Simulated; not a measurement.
# Charge states of Li_i in Li₂ZnCl₄

A Li interstitial, placed in a void with 6 neighbours (Li_i) in Li₂ZnCl₄ (Fd3̄m), in a supercell of 56 atoms. The total energies were computed with PBEsol. Formation energies are given with chemical potentials of the pure elements. For Li this is the Li-rich limit, where the defect costs the least; other conditions shift all charge states alike. The solid line is the lowest formation energy, dotted lines continue each charge state, and the slope is the charge.

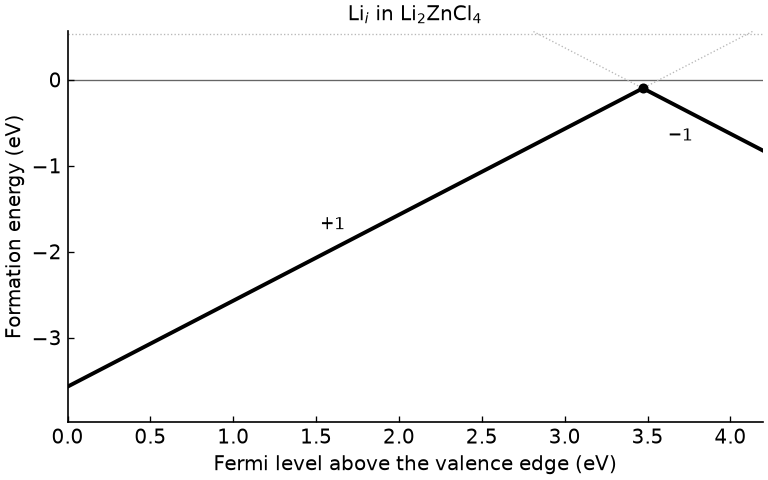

As the Fermi level rises through the gap, the lowest state goes +1 → −1. The transition level is ε(+1/−1) = 3.47 eV, counted from the valence edge. 0 is never the lowest state: the defect goes from +1 straight to −1, which is called negative-U behaviour. The formation energy is negative throughout the gap, which means that the host isn't stable against this defect under these conditions.

Charge states from +1 to −1 were run. Only this site was run; in some charge states another one may be lower. The corrections for finite cell size reach 0.31 eV. The gap of 4.20 eV is that of PBEsol, which is as a rule too small; with a hybrid functional levels can move by an eV or more too. The host's structure is taken as given; whether Li₂ZnCl₄ has it at room conditions isn't tested.

Measured cost of this study's runs, whether or not they are used above, all on 4 threads of Arm Neoverse V1, shared host:

| run | level | formula | atoms | charge | k-mesh | cutoff | runs | wall time |
| --- | --- | --- | --- | --- | --- | --- | --- | --- |
| relaxation of atoms | PBEsol | Li17Zn8Cl32 | 57 | -1 | 1×1×1 | 420 eV | 1 | 4 min |
| relaxation of atoms | PBEsol, spin-polarised | Li17Zn8Cl32 | 57 | 0 | 1×1×1 | 420 eV | 1 | 3.8 min |
| relaxation of atoms | PBEsol | Li17Zn8Cl32 | 57 | +1 | 1×1×1 | 420 eV | 1 | 73 s |
| relaxation of atoms | PBEsol | Li2ZnCl4 | 56 | 0 | 1×1×1 | 420 eV | 1 | 15 s |
| SCF and bands | PBEsol | Li2ZnCl4 | 14 | 0 | 5×5×5 | 420 eV | 2 | 14 s each |
| SCF, from a saved state | PBEsol | Li17Zn8Cl32 | 57 | -1 | 2×2×2 | 420 eV | 1 | 83 s |
| SCF, from a saved state | PBEsol, spin-polarised | Li17Zn8Cl32 | 57 | 0 | 2×2×2 | 420 eV | 2 | 3.1 to 3.2 min each |
| SCF and fields at the nuclei, from a saved state | PBEsol, spin-polarised | Li17Zn8Cl32 | 57 | 0 | 2×2×2 | 420 eV | 1 | 3.1 min |
| SCF, from a saved state | PBEsol | Li17Zn8Cl32 | 57 | +1 | 2×2×2 | 420 eV | 1 | 81 s |
| SCF | PBEsol | Li2ZnCl4 | 56 | 0 | 2×2×2 | 420 eV | 1 | 13 s |
| place-levels (post-processing) | PBEsol | Li17Zn8Cl32 | 57 | 0 | – | – | 1 | 0.37 s |

Each time is that of one step. Some steps read the files of earlier runs, which need not all be listed here.
